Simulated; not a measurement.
# Geometry relaxation, with input and output: LaNiSi2 (part 1 of 2)

System: LaNiSi2 (8 atoms in the cell).
Method: DFT PBE, scalar-relativistic, plane waves, PAW, no spin polarisation.

The structure derives from a Materials Project entry. Figures and captions count atoms from 1; the log counts them from 0 in places.

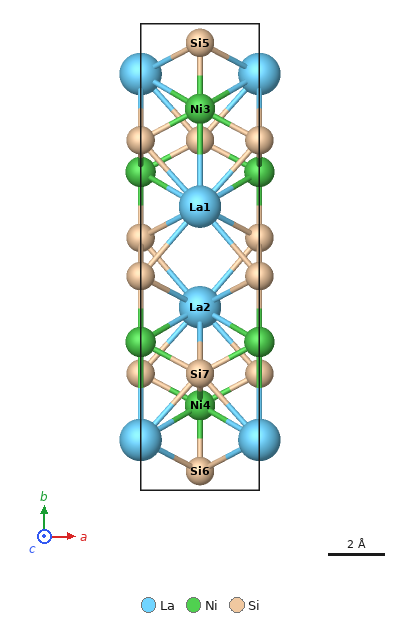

Figure 1. The structure as given in the input (ball-and-stick view of the cell 2 times as large as that of the calculation, set on its symmetry axes, along the c axis; atoms are numbered from 1 in the order of the input). An atom can appear more than once, as a periodic image.

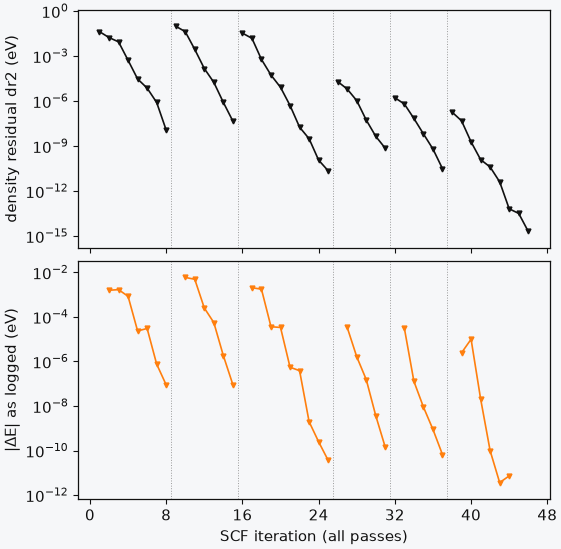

Figure 2. Convergence of the self-consistent field: density residual dr2 and size of the energy change against the SCF iteration. The dotted lines part the SCF passes of the relaxation: geometry steps, rejected trials and re-solves on a re-selected basis. The 6 passes take 6 to 10 iterations each, 46 in all.

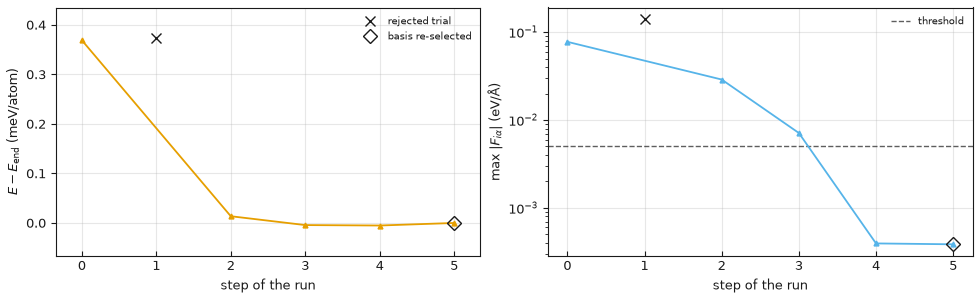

Figure 3. Progress of the relaxation, step by step (the first geometry is step 0 here and step 1 in the log). The largest moves relative to the cell, 0.010 Å, are those of La1 and La2. Largest moves by element: La 0.010 Å, Si 0.006 Å, Ni 0.003 Å. The energy falls by 0.4 meV per atom in 4 geometry steps. The largest force component goes from 0.077 to 0.00039 eV/Å. Pressure: −0.11 GPa at the start and 0.00 GPa at the end. The line search rejected the trial step at point 1 (counted from 0) and went back. A last SCF at the same geometry on a re-selected plane-wave basis shifts the energy by +0.0 meV per atom. (Atoms are counted from 1 in the order of the input.)

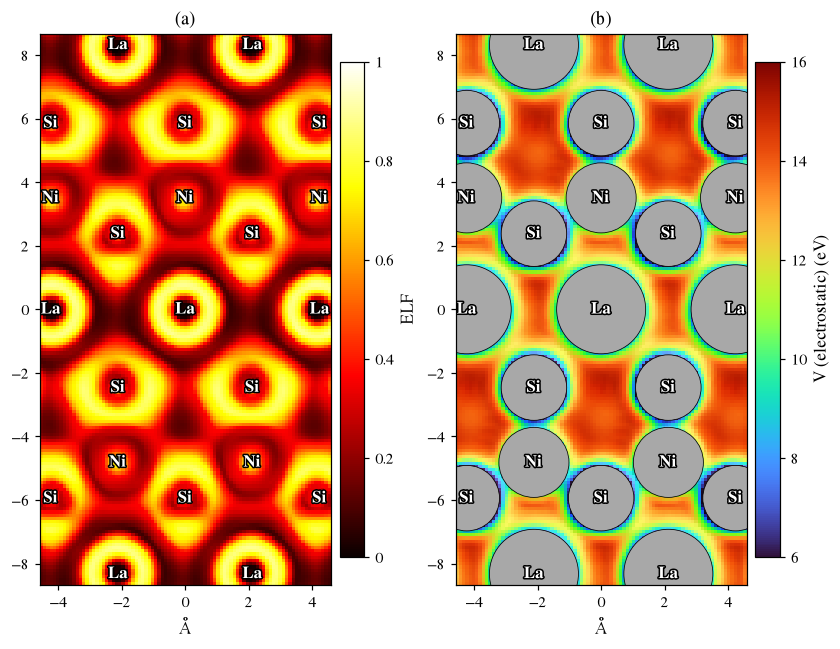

Figure 4. (a) electron localisation function; (b) electrostatic potential energy of an electron on the (001) plane of the conventional cell. Grey discs, where drawn, cover atomic cores. The section cuts through La, Ni and Si sites. Si–Ni (2.35 Å): the ELF is about 0.50 at the midpoint. Si–Ni (2.40 Å): the ELF is about 0.50 at the midpoint. La–Si (3.18 Å): the ELF peaks at about 0.65 in the valence shell of Si, 1.0 Å from its nucleus, and drops to about 0.10 between the two atoms (a polar contact without a shared pair, in a metal). La–Si (3.25 Å): the ELF peaks at about 0.70 in the valence shell of Si, 1.0 Å from its nucleus, and drops to about 0.15 between the two atoms; a polar contact without a shared pair, in a metal. The strong features right at La and Ni lie inside the PAW spheres (semicore, d or f shells) and say nothing about bonding. Outside the cores the potential energy rises away from the atoms and is highest about 2.1 Å from the nearest atoms; outside the discs it spans about 9 eV, and its zero is arbitrary. The fields are those of the smooth PAW valence density.

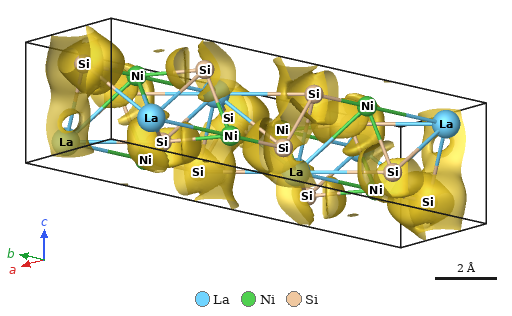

Figure 5. Isosurface of the electron localisation function at 0.65 (yellow), seen at an oblique angle. Core shells and regions of very low density are left out. Sticks mark near contacts. The outline is the cell set on symmetry axes. Profiles from the grid: Si–Ni (2.35 Å): the ELF is about 0.50 at the midpoint.

These pictures come from the run below.

## Input
```yaml
crystal:
  lattice:
    - [2.12192894, -8.33717076, 0.0]
    - [2.12192894, 8.33717076, 0.0]
    - [0.0, 0.0, 4.10343239]
  atoms:
    - { symbol: La, position: [0.89211631, 0.10788369, 0.75] }
    - { symbol: La, position: [0.10788369, 0.89211631, 0.25] }
    - { symbol: Ni, position: [0.68223298, 0.31776702, 0.75] }
    - { symbol: Ni, position: [0.31776702, 0.68223298, 0.25] }
    - { symbol: Si, position: [0.54103497, 0.45896503, 0.75] }
    - { symbol: Si, position: [0.45896503, 0.54103497, 0.25] }
    - { symbol: Si, position: [0.24990986, 0.75009014, 0.75] }
    - { symbol: Si, position: [0.75009014, 0.24990986, 0.25] }
basis:
  ecutwfc: 420
kpoints:
  mp_grid: { grid: [8, 8, 8] }
hamiltonian:
  xc: pbe
scf:
  occupations: { method: gaussian, width: 0.05 }
output:
  forces: true
  stress: true
  eigenvalues: true
  write_density: true
  write_potential: true
  elf: true
  volumetric_format: npy
relax:
  adjacent_minimum: "off"
  f_tol: 0.005
  max_steps: 80
  cell: { stress_tol: 0.05 }
```

Launch command:
```bash
dft run input.yaml --threads 8 --pin off --max-ram 14336MiB --backend cpu --events-out ev --progress --plain --runs-dir out
```

## Output
```
basis.fft_grid_basis auto: the FFT boxes are laid along the combinations [[1, 1, 0], [0, 1, 0], [0, 0, 1]] of the cell's own vectors, 4.244, 8.603 and 4.103 Å long. The dense box has 30×60×30 points. Along the cell's own vectors, as sized, it would have 60×60×30, 2.00 times as many. Of the 8 symmetry operations that the crystal satisfies within crystal.symmetry.tolerance (time reversal apart; of a slab, those that keep its plane) the dense box along the cell's own vectors carries 8, and the one as laid loses 4 of those. basis.fft_grid_basis: typed keeps the cell's own vectors: state it where this run's energies or levels are differenced outside the engine with another run's, or held beside a run that keeps those vectors. Those combinations have planes normal to reciprocal vector 3, as the cell's own vectors have. Each planar average written beside output.write_density, output.write_potential has a row for each plane of the box: 30. The volumetric files lie along those combinations, not along the cell's own vectors: a cube or XSF file states them, and fields.json those of NumPy files.
Engine: dft, x86_64-unknown-linux-gnu
Pseudopotentials: kind: paw
Pseudopotential: La, paw, valence charge 11, recommended cutoff 420 eV (normal), La.paw
Pseudopotential: Ni, paw, valence charge 18, recommended cutoff 420 eV (normal), Ni.paw
Pseudopotential: Si, paw, valence charge 4, recommended cutoff 420 eV (normal), Si.paw
Functional definition: PBE
  parameter kappa = 0.804
  parameter beta = 0.06672455060314922
  exchange = pbe_x(kappa = kappa, mu = beta*pi^2/3)
  correlation = pbe_c(beta = beta)
Crystal: 8 atoms, lattice volume = 145.187 Å³
Basis set: ecut = 420 eV, 2821 PW (Γ), FFT grids on a1+a2, a2, a3, exchange–correlation on 60×120×60 points (8 copies of the dense FFT grid, shifted against one another)
Bands: 45, of which v1, the nominal top of the filled ones, is band 37 counted from 1 (36 counted from 0)
Symmetry: 8 space group operations
Space group: Cmcm (ITA 63), of the structure as read, at distance tolerance 5.3e-5 Å
k-points: 105 of 512
Non-local potential: La, projectors of the file, l = 0: 3, l = 1: 2, l = 2: 2, l = 3: 3
Non-local potential: Ni, projectors of the file, l = 0: 3, l = 1: 2, l = 2: 3, l = 3: 1
Non-local potential: Si, projectors of the file, l = 0: 2, l = 1: 2, l = 2: 2
PAW form: soft (Blöchl's): semilocal exchange-correlation on the pseudo side does not see the compensation charge
PAW one-centre angular grid: La, 590 points (default); XC on 64 Gauss nodes
PAW one-centre angular grid: Ni, 590 points (default); XC on 64 Gauss nodes
PAW one-centre angular grid: Si, 110 points (default); XC on 64 Gauss nodes
Initial density: superposition of atomic densities (neutral atoms: chi_scale 0, normalization atom), corrected by the library's trained network
Initial wavefunctions: pseudopotential atomic-orbital guess
Functional: x = pbe(κ = 0.804, μ = 0.2195149727645171), c = pbe(β = 0.06672455060314922)
SCF iter   1: F=—  HF=-26729.393873 eV  |F-HF|=—  |Δ(HF+E_count)|=         —  Δρ=3.44e-3  dr2=4.21e-2  ethr=1.77e-3  ⟨swp⟩=7.4  Hψ=20722  notcnv=0  defer=18
preconditioner: auto → Kerker (q_TF=auto, 2.438 Å⁻¹)  [metal: Δε(μ)=0.008 eV  Ē_g=7.937 eV  σ=0.050 eV  W_gap=0.09  n_scr=44 (ndim 8)  ℏωp=22.6 eV  f_vac=0.000  D(μ)=3.72/eV (n_scr^D=22)]
SCF iter   2: F=—  HF=-26729.392296 eV  |F-HF|=—  |Δ(HF+E_count)|=   1.58e-3  Δρ=1.82e-3  dr2=1.71e-2  ethr=5.69e-5  ⟨swp⟩=2.0  Hψ=8399  notcnv=0  defer=105
SCF iter   3: F=—  HF=-26729.390617 eV  |F-HF|=—  |Δ(HF+E_count)|=   1.68e-3  Δρ=2.47e-3  dr2=8.83e-3  ethr=2.32e-5  ⟨swp⟩=2.0  Hψ=6732  notcnv=0  defer=105
SCF iter   4: F=—  HF=-26729.389772 eV  |F-HF|=—  |Δ(HF+E_count)|=   8.45e-4  Δρ=7.11e-4  dr2=5.24e-4  ethr=1.19e-5  ⟨swp⟩=1.9  Hψ=5205  notcnv=0  defer=105
SCF iter   5: F=—  HF=-26729.389748 eV  |F-HF|=—  |Δ(HF+E_count)|=   2.35e-5  Δρ=1.22e-4  dr2=2.98e-5  ethr=7.08e-7  ⟨swp⟩=2.0  Hψ=5978  notcnv=0  defer=105
SCF iter   6: F=—  HF=-26729.389718 eV  |F-HF|=—  |Δ(HF+E_count)|=   3.03e-5  Δρ=6.99e-5  dr2=7.32e-6  ethr=4.03e-8  ⟨swp⟩=2.3  Hψ=8055  notcnv=0  defer=143
SCF iter   7: F=—  HF=-26729.389717 eV  |F-HF|=—  |Δ(HF+E_count)|=   7.62e-7  Δρ=2.82e-5  dr2=8.09e-7  ethr=9.89e-9  ⟨swp⟩=2.4  Hψ=7228  notcnv=0  defer=143
SCF iter   8: F=-26729.389717 eV  HF=-26729.389717 eV  |F-HF|=4.32e-9  |Δ(HF+E_count)|=   8.90e-8  Δρ=2.53e-6  dr2=1.17e-8  ethr=1.35e-10  ⟨swp⟩=15.3  Hψ=40141  notcnv=0
SCF 1 converged in 8 iterations: F = -26729.389717 eV  dr2 = 1.17e-8
  greatest PAW one-centre occupation: 1.000 electrons in one spin orbital (limit 2), on the Ni atom at site 3 (counted from 0), in its partial waves of l = 1
relax step   1: F+E_penalty+E_count = -26729.38971706 eV  Δ(F+E_penalty+E_count) = +0.000e0 eV  max|allowed force component| = 7.746e-2 eV/Å  Δτ_max = 0.0000 Å  P = -0.106 GPa  Ω = 145.187 Å³  (8 SCF iters, dr2 threshold 1.00e-7 eV, accepted)
Crystal: 8 atoms, lattice volume = 144.803 Å³
Basis set: ecut = 420 eV, 2829 PW (Γ), FFT grids on a1+a2, a2, a3, exchange–correlation on 60×120×60 points (8 copies of the dense FFT grid, shifted against one another)
Initial density: handed on by an earlier stage of this run
Initial wavefunctions: those handed on with the density
iter 1 solved again at ethr=1.26e-4 eV; its pass at ethr=3.10e-3 eV (dr2=9.33e-2 eV) is discarded
SCF iter   1: F=—  HF=-26729.400851 eV  |F-HF|=—  |Δ(HF+E_count)|=         —  Δρ=3.08e-3  dr2=9.69e-2  ethr=1.26e-4  ⟨swp⟩=1.9  Hψ=23564  notcnv=0
preconditioner: auto → Kerker (q_TF=auto, 2.439 Å⁻¹)  [metal: Δε(μ)=0.015 eV  Ē_g=7.909 eV  σ=0.050 eV  W_gap=0.17  n_scr=44 (ndim 8)  ℏωp=22.7 eV  f_vac=0.000  D(μ)=2.97/eV (n_scr^D=18)]
SCF iter   2: F=—  HF=-26729.394898 eV  |F-HF|=—  |Δ(HF+E_count)|=   5.95e-3  Δρ=1.56e-3  dr2=4.24e-2  ethr=1.26e-4  ⟨swp⟩=1.3  Hψ=4777  notcnv=0
SCF iter   3: F=—  HF=-26729.389985 eV  |F-HF|=—  |Δ(HF+E_count)|=   4.91e-3  Δρ=1.34e-3  dr2=2.77e-3  ethr=5.73e-5  ⟨swp⟩=2.6  Hψ=6366  notcnv=0
SCF iter   4: F=—  HF=-26729.389732 eV  |F-HF|=—  |Δ(HF+E_count)|=   2.53e-4  Δρ=3.45e-4  dr2=1.48e-4  ethr=3.75e-6  ⟨swp⟩=2.1  Hψ=7227  notcnv=0
SCF iter   5: F=—  HF=-26729.389676 eV  |F-HF|=—  |Δ(HF+E_count)|=   5.57e-5  Δρ=7.85e-5  dr2=1.77e-5  ethr=2.00e-7  ⟨swp⟩=2.2  Hψ=7551  notcnv=0
SCF iter   6: F=—  HF=-26729.389674 eV  |F-HF|=—  |Δ(HF+E_count)|=   1.83e-6  Δρ=2.04e-5  dr2=8.15e-7  ethr=2.39e-8  ⟨swp⟩=2.4  Hψ=7352  notcnv=0
SCF iter   7: F=-26729.389674 eV  HF=-26729.389674 eV  |F-HF|=2.08e-8  |Δ(HF+E_count)|=   9.07e-8  Δρ=5.38e-6  dr2=4.62e-8  ethr=6.84e-10  ⟨swp⟩=13.9  Hψ=42826  notcnv=0
SCF 2 converged in 7 iterations: F = -26729.389674 eV  dr2 = 4.62e-8
  Residual-converged pass: ⟨swp⟩=1.0  Hψ=5155  notcnv=0  max |occ|·‖R‖ = 7.0e-9 eV (tolerance 1.0e-8 eV)  dr2=4.62e-8  dr2_onsite=2.05e-8  max |Δocc| = 1.6e-10
relax step   2: F+E_penalty+E_count = -26729.38967422 eV  Δ(F+E_penalty+E_count) = +4.284e-5 eV  max|allowed force component| = 1.416e-1 eV/Å  Δτ_max = 0.0267 Å  P = +0.028 GPa  Ω = 144.803 Å³  energy of the carried Pulay correction = +5.441e-5 eV  (7 SCF iters, dr2 threshold 5.06e-7 eV, rejected (line search))
Crystal: 8 atoms, lattice volume = 144.925 Å³
iter 1 solved again at ethr=4.45e-5 eV; its pass at ethr=3.10e-3 eV (dr2=3.30e-2 eV) is discarded
SCF iter   1: F=—  HF=-26729.396458 eV  |F-HF|=—  |Δ(HF+E_count)|=         —  Δρ=1.73e-3  dr2=3.37e-2  ethr=4.45e-5  ⟨swp⟩=1.6  Hψ=21666  notcnv=0
preconditioner: auto → Kerker (q_TF=auto, 2.439 Å⁻¹)  [metal: Δε(μ)=0.007 eV  Ē_g=7.939 eV  σ=0.050 eV  W_gap=0.08  n_scr=44 (ndim 8)  ℏωp=22.7 eV  f_vac=0.000  D(μ)=3.37/eV (n_scr^D=18)]
SCF iter   2: F=—  HF=-26729.394394 eV  |F-HF|=—  |Δ(HF+E_count)|=   2.06e-3  Δρ=9.32e-4  dr2=1.52e-2  ethr=4.45e-5  ⟨swp⟩=1.0  Hψ=4725  notcnv=0
SCF iter   3: F=—  HF=-26729.392630 eV  |F-HF|=—  |Δ(HF+E_count)|=   1.76e-3  Δρ=6.45e-4  dr2=5.94e-4  ethr=2.05e-5  ⟨swp⟩=2.2  Hψ=5697  notcnv=0
SCF iter   4: F=—  HF=-26729.392594 eV  |F-HF|=—  |Δ(HF+E_count)|=   3.64e-5  Δρ=2.06e-4  dr2=5.41e-5  ethr=8.02e-7  ⟨swp⟩=2.0  Hψ=7141  notcnv=0
SCF iter   5: F=—  HF=-26729.392560 eV  |F-HF|=—  |Δ(HF+E_count)|=   3.37e-5  Δρ=4.35e-5  dr2=8.24e-6  ethr=7.31e-8  ⟨swp⟩=2.2  Hψ=7715  notcnv=0
SCF iter   6: F=—  HF=-26729.392561 eV  |F-HF|=—  |Δ(HF+E_count)|=   5.51e-7  Δρ=1.25e-5  dr2=5.06e-7  ethr=1.11e-8  ⟨swp⟩=2.1  Hψ=6088  notcnv=0
SCF iter   7: F=—  HF=-26729.392560 eV  |F-HF|=—  |Δ(HF+E_count)|=   3.86e-7  Δρ=2.95e-6  dr2=1.83e-8  ethr=6.84e-10  ⟨swp⟩=2.2  Hψ=7445  notcnv=0
SCF iter   8: F=—  HF=-26729.392560 eV  |F-HF|=—  |Δ(HF+E_count)|=   1.97e-9  Δρ=1.52e-6  dr2=3.09e-9  ethr=2.48e-11  ⟨swp⟩=2.1  Hψ=8270  notcnv=0
SCF iter   9: F=—  HF=-26729.392560 eV  |F-HF|=—  |Δ(HF+E_count)|=  2.47e-10  Δρ=2.58e-7  dr2=1.16e-10  ethr=4.17e-12  ⟨swp⟩=2.2  Hψ=7203  notcnv=0
SCF iter  10: F=-26729.392560 eV  HF=-26729.392560 eV  |F-HF|=3.64e-11  |Δ(HF+E_count)|=  3.64e-11  Δρ=1.37e-7  dr2=2.27e-11  ethr=1.00e-12  ⟨swp⟩=9.6  Hψ=28547  notcnv=0
SCF 3 converged in 10 iterations: F = -26729.392560 eV  dr2 = 2.27e-11
relax step   3: F+E_penalty+E_count = -26729.39256017 eV  Δ(F+E_penalty+E_count) = -2.843e-3 eV  max|allowed force component| = 2.885e-2 eV/Å  Δτ_max = 0.0100 Å  P = -0.006 GPa  Ω = 144.925 Å³  energy of the carried Pulay correction = +3.713e-5 eV  (10 SCF iters, accepted)
Crystal: 8 atoms, lattice volume = 144.899 Å³
iter 1 solved again at ethr=2.14e-8 eV; its pass at ethr=3.10e-3 eV (dr2=1.58e-5 eV) is discarded
```

Run time: the PBE cell relaxation behind this (8 atoms in its input) took 57 s of wall time on 8 threads of Intel Xeon Platinum 8488C (Sapphire Rapids), with a peak memory of 1.1 GiB. The host was shared with other jobs. The program was a development build.
